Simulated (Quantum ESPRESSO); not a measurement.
**BaF2 (Frankdicksonite): the LO frequency by hand**

Aim: work out the LO frequency and the static dielectric constant of BaF2 (Frankdicksonite) from one linear-response run, then check them.

Program: Quantum ESPRESSO 7.5. Level of theory: DFT LDA, scalar-relativistic, plane waves, PseudoDojo norm-conserving pseudopotentials. Results are calculated unless marked as measured.

## Step 1: The relaxed structure

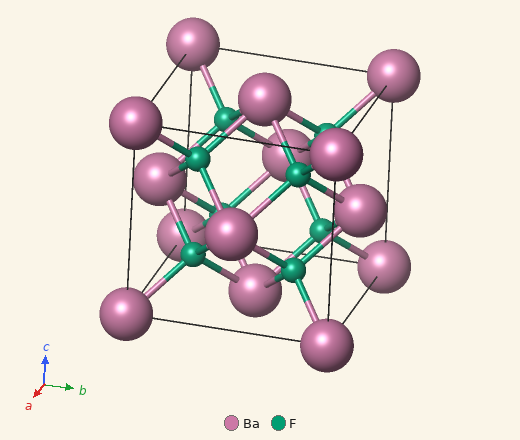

The starting structure, seen from a free direction (barium pink, fluorine teal). This picture shows the conventional cell, with its axes. Some periodic images of atoms are drawn too.

As a file:

```
Ba F
1.0
    -3.02999    0.00000    3.02999
     0.00000    3.02999    3.02999
    -3.02999    3.02999    0.00000
Ba F
1 2
Direct
  0.00000 0.00000 0.00000
  0.75000 0.75000 0.75000
  0.25000 0.25000 0.25000
```

This is the cell after its relaxation at this level of theory, not the database cell from which that began.

## Step 2: What the response run gave

A linear-response run on the relaxed cell, with the response to an electric field; only its zone-centre results are used. Cutoff 92 Ry, k mesh 8×8×8.

The log of the run:

```text
[banners, grids, parts of the stress and lines that vanish by symmetry left out]
Program PHONON v.7.5
     Reading xml data from directory:

[...]
Exchange-correlation= PW
                           (   1   4   0   0   0   0   0)
[...]
kinetic-energy cut-off    =      92.0000  Ry
     charge density cut-off    =     368.0000  Ry
     convergence threshold     =      1.0E-18
[...]
Exchange-correlation= PW
                           (   1   4   0   0   0   0   0)
[...]
q = (   0.0000000   0.0000000   0.0000000 )
     49 Sym.Ops. (with q -> -q+G )
     G cutoff =  611.2229  (  44735 G-vectors)     FFT grid: ( 50, 50, 50)
     number of k points=    29
[...]
Mode symmetry, O_h (m-3m)  point group:
[...]
Dielectric constant
[...]
End of electric fields calculation
          Dielectric constant in cartesian axis
          (       2.449200910       0.000000000       0.000000000 )
          (      -0.000000000       2.449200910      -0.000000000 )
          (       0.000000000       0.000000000       2.449200910 )
          Effective charges (d Force / dE) in cartesian axis without acoustic sum rule applied (asr)
           atom    1  Ba    Mean Z*:        2.61731
      Ex  (        2.61731       -0.00000       -0.00000 )
      Ey  (       -0.00000        2.61731        0.00000 )
      Ez  (       -0.00000        0.00000        2.61731 )
           atom    2  F     Mean Z*:       -1.30883
      Ex  (       -1.30883        0.00000       -0.00000 )
      Ey  (        0.00000       -1.30883        0.00000 )
      Ez  (        0.00000        0.00000       -1.30883 )
           atom    3  F     Mean Z*:       -1.30883
      Ex  (       -1.30883       -0.00000       -0.00000 )
      Ey  (       -0.00000       -1.30883       -0.00000 )
      Ez  (       -0.00000       -0.00000       -1.30883 )
          Effective charges Sum: Mean:       -0.00035
[...]
Effective charges (d Force / dE) in cartesian axis with asr applied:
           atom    1  Ba    Mean Z*:        2.61743
[...]
atom    2  F     Mean Z*:       -1.30871
[...]
atom    3  F     Mean Z*:       -1.30871
[...]
Representation #   1 modes #   1   2   3
[...]
End of self-consistent calculation
     Convergence has been achieved
     Representation #   2 modes #   4   5   6
[...]
End of self-consistent calculation
     Convergence has been achieved
     Representation #   3 modes #   7   8   9
[...]
End of self-consistent calculation
     Convergence has been achieved
[...]
Dielectric constant in cartesian axis
          (       2.449200910       0.000000000       0.000000000 )
          (      -0.000000000       2.449200910      -0.000000000 )
          (       0.000000000       0.000000000       2.449200910 )
          Effective charges (d Force / dE) in cartesian axis without acoustic sum rule applied (asr)
           atom    1  Ba    Mean Z*:        2.61731
      Ex  (        2.61731       -0.00000       -0.00000 )
      Ey  (       -0.00000        2.61731        0.00000 )
      Ez  (       -0.00000        0.00000        2.61731 )
           atom    2  F     Mean Z*:       -1.30883
      Ex  (       -1.30883        0.00000       -0.00000 )
      Ey  (        0.00000       -1.30883        0.00000 )
      Ez  (        0.00000        0.00000       -1.30883 )
           atom    3  F     Mean Z*:       -1.30883
      Ex  (       -1.30883       -0.00000       -0.00000 )
      Ey  (       -0.00000       -1.30883       -0.00000 )
      Ez  (       -0.00000       -0.00000       -1.30883 )
          Effective charges Sum: Mean:       -0.00035
[...]
Effective charges (d Force / dE) in cartesian axis with asr applied:
           atom    1  Ba    Mean Z*:        2.61743
[...]
atom    2  F     Mean Z*:       -1.30871
[...]
atom    3  F     Mean Z*:       -1.30871
[...]
q = (    0.000000000   0.000000000   0.000000000 )
[...]
freq (    1) =      -0.044101 [THz] =      -1.471040 [cm-1]
     freq (    2) =      -0.044101 [THz] =      -1.471040 [cm-1]
     freq (    3) =      -0.044101 [THz] =      -1.471040 [cm-1]
     freq (    4) =       6.060471 [THz] =     202.155540 [cm-1]
     freq (    5) =       6.060471 [THz] =     202.155540 [cm-1]
     freq (    6) =       6.060471 [THz] =     202.155540 [cm-1]
     freq (    7) =       7.755942 [THz] =     258.710364 [cm-1]
     freq (    8) =       7.755942 [THz] =     258.710364 [cm-1]
     freq (    9) =       7.755942 [THz] =     258.710364 [cm-1]
[...]
Mode symmetry, O_h (m-3m)  point group:
     freq (   1-   3) =         -1.5  [cm-1]   --> T_1u G_15  G_4- I
     freq (   4-   6) =        202.2  [cm-1]   --> T_1u G_15  G_4- I
     freq (   7-   9) =        258.7  [cm-1]   --> T_2g G_25' G_5+ R

   JOB DONE.
```

```csv
quantity,value
cell volume Ω (Å³),55.636
mass of Ba (u),137.327
mass of F (u),18.998
"Born charge of Ba, raw (e)",2.617
"Born charge of F, raw (e)",-1.309
ε∞,2.449
ω(TO) after the sum rule (cm⁻¹),202.2
```

## Step 3: The calculation

The charges must sum to zero over the cell; taking off their mean, 0.000 e, leaves Z* = 2.617 e on Ba. In the polar mode Ba moves against the two F, so the reduced mass is μ = 137.33 × 38.00 / 175.32 = 29.762 u.

A longitudinal wave builds up a field that adds to the restoring force: ω(LO)² = ω(TO)² + 4π Z*² / (μ Ω ε∞), in Hartree atomic units. With μ = 54253 electron masses and Ω = 375.45 bohr³ the second term is 1.7256e-06 Ha², or 83123 cm⁻² (1 Ha = 219474.6 cm⁻¹).

So ω(LO) = √(40877 + 83123) = 352.1 cm⁻¹, and by the Lyddane-Sachs-Teller relation ε₀ = ε∞ (ω(LO)/ω(TO))² = 7.43.

## Step 4: Check against the program

The analysis program adds the same non-analytic term to the full matrix, here for q along (1 0 0).

The log of the run:

```text
[banners, grids, parts of the stress and lines that vanish by symmetry left out]
[banner, memory and clock lines left out]
Program DYNMAT v.7.5

     Reading Dynamical Matrix from file g.dyn
     ...Force constants read
     ...epsilon and Z* read

     Polarizability (A^3 units)
     multiply by 0.674278 for Clausius-Mossotti correction
         6.416148   -0.000000    0.000000
         0.000000    6.416148    0.000000
         0.000000   -0.000000    6.416148

     IR activities are in (D/A)^2/amu units

# mode   [cm-1]    [THz]      IR
    1     -0.00   -0.0000    0.0000
    2      0.00    0.0000    0.0000
[...]
8    258.73    7.7566    0.0000
    9    352.14   10.5568    5.3108

[end of the log left out, with the tail of the file of modes that dynmat.x writes under the same name]
```

ε₀ comes from the program's run without a direction of q.

```csv
quantity,by hand,program
ω(LO) (cm⁻¹),352.1,352.1
ε₀,7.43,7.43
```

## Step 5: What came out

```yaml
to_mode: 202.2 cm⁻¹
lo_mode: 352.1 cm⁻¹
static_dielectric_constant: 7.430
```

**Reading.** The LO mode of BaF2 (Frankdicksonite) lies at 352 cm⁻¹, 150 cm⁻¹ above the TO mode; the formula meets the program within 0.1 cm⁻¹, as it must for a cubic crystal with one polar mode. ω(LO)² − ω(TO)² goes with Z*²/ε∞: an error of 5 % in ε∞ would move the LO mode by 5.7 cm⁻¹, and semilocal functionals tend to overestimate ε∞. These are harmonic values at zero temperature, at the volume of this functional, for the structure held cubic; stability elsewhere in the zone is no part of this calculation.

Wall times in the study that this comes from, which may hold more runs than are used here (LDA, BaF2, 3 atoms, k-mesh 8×8×8, cutoff 92 Ry), on shared hosts:

| program | run | hardware | runs | wall time |
| --- | --- | --- | --- | --- |
| Quantum ESPRESSO's pw.x | SCF | 4 MPI ranks of Arm Neoverse N1 | 1 | 28 s |
| Quantum ESPRESSO's ph.x | phonons by linear response | 4 MPI ranks of Arm Neoverse N1 | 1 | 11 min |
| Quantum ESPRESSO's dynmat.x | zone-centre modes, IR and Raman | 1 thread of Arm Neoverse N1 | 2 | 0.48 to 0.49 s each |

Each time is that of one step. Some steps read the files of earlier runs, which need not all be listed here.

[Host names and launcher messages were left out of these logs when they were recorded.]

[Logs are printed without paths, hosts, clocks, repeated set-up lines and the standing remarks that a program may print on its own settings, such as how far it seeks lower states.]

[Hosts, paths, dates, database ids (printed as entryN), source tags and the programs' standing remarks are cut or masked in the printed files.]
